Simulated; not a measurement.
# Atoms in BeS

BeS (space group F4̄3m, No. 216), a = 4.868 Å. Cell and atoms were relaxed with r²SCAN.

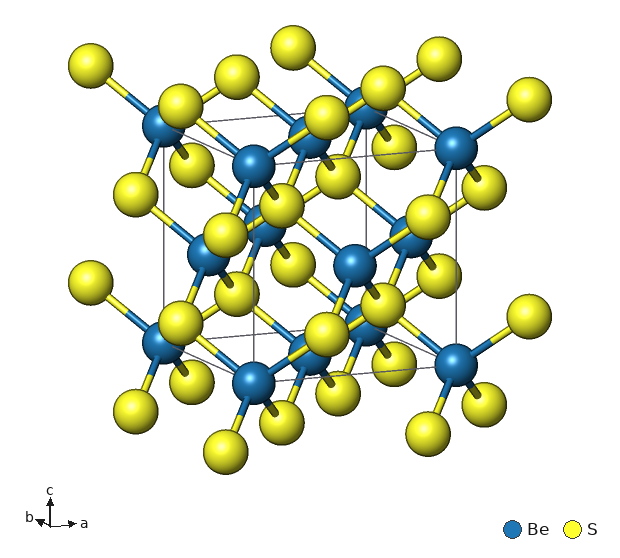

Thin lines mark the conventional cell. Atoms beyond the cell are drawn where they complete the neighbours of those inside.

**How many S atoms surround each Be, and how are they arranged?** Four S, at the corners of a regular tetrahedron, 2.11 Å away.

**And seen from S: to which atoms is it bound?** To four Be.

**Which formula do these two numbers give?** Each Be has 4 bonds to S and each S has 4 to Be, so there is 4/4 = 1 S for each Be: BeS.

The run (cell relaxation, r2SCAN, BeS, 2 atoms, k-mesh 8×8×8, cutoff 500 eV) took 2.8 s on 4 threads of Arm Neoverse V2, shared host.
